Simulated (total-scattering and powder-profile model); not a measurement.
# Pair distribution function of FeAgO₂

FeAgO₂ (space group R3̄m, No. 166), with a = 3.039 Å and c = 18.590 Å. Total scattering of X-rays by this structure would give the G(r) below, computed and cut at Q = 24 Å⁻¹.

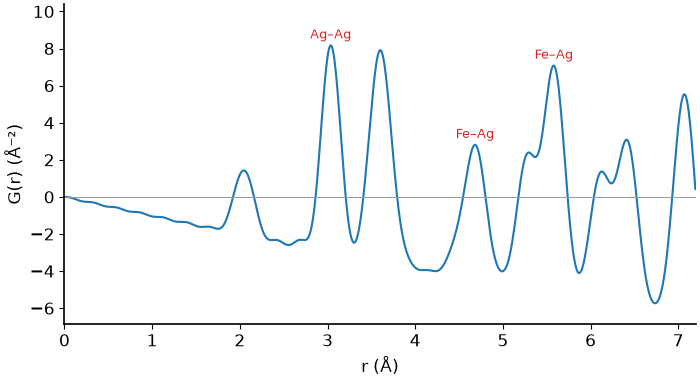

Fe–O pairs make the first peak, at 2.04 Å. In the structure Fe has six O neighbours at 2.04 Å. Ag–O pairs at 2.07 Å lie under the same peak or beside it. Next come O–O pairs at 2.71 Å. Below the first distance there are no pairs, so G(r) falls along −4πρ₀r, here with ρ₀ = 0.081 atoms/Å³; the ripples on that line and between the peaks come from the cut at Q = 24 Å⁻¹. With X-rays a pair counts by the product of its electrons: Ag–Ag weighs 35 times as much as O–O.
